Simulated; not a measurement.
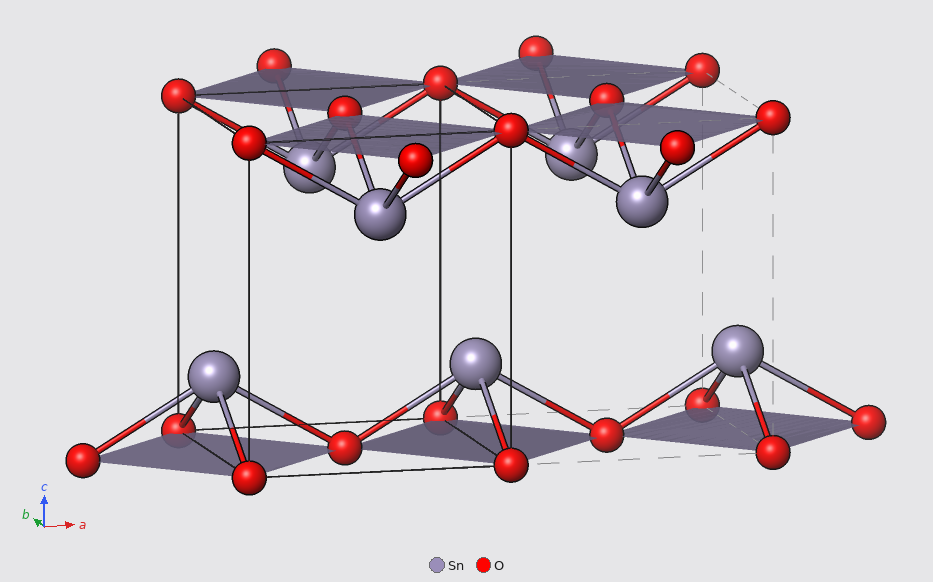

Structure drawing (polyhedral), viewed slightly off an axis. The drawing covers 2×1×1 cells, and the solid lines enclose one simulation cell. A few atoms beyond the faces are included.

The program read this input:
```yaml
crystal:
  lattice:
    - [3.8684398229, 0.0, 0.0]
    - [0.0, 3.8684398229, 0.0]
    - [0.0, 0.0, 4.8535549724]
  atoms:
    - { symbol: Sn, position: [0.0, 0.5, 0.2320784265] }
    - { symbol: Sn, position: [0.5, 0.0, 0.7679215735] }
    - { symbol: O, position: [0.5, 0.5, 0.0] }
    - { symbol: O, position: [0.0, 0.0, 0.0] }
kpoints:
  mp_grid: { grid: [6, 6, 4] }
hamiltonian:
  xc: r2scan
scf:
  occupations: { method: fixed }
dielectric: {}
```
Run as:
```sh
dft run input.yaml --threads 2 --pin off --max-ram 20275MiB --backend cpu --events-out ev --progress --plain --runs-dir out
```

Theory: DFT, r2SCAN, plane waves, PAW. Numerical settings: E_cut = 500 eV, 6×6×4 k-points, no spin polarisation.

**What does the calculation say: metal or gapped?**

A semiconductor at this level, with a gap of 0.57 eV, indirect; the smallest direct gap is 2.37 eV.

**What is the mean of the ε∞ tensor's diagonal?**

ε∞ averages 6.9.

Provenance: a structure listed in the Materials Project. The cell was then strained or its atoms displaced on purpose. It was run through an electronic-structure code as a DFT input.

Cost: the run behind this (4 atoms in its input) needed 55 s of wall time on 2 threads of AMD EPYC 7R13 (Zen 3), with a peak memory of 1.4 GiB. The host was shared with other jobs. The program was a development build.
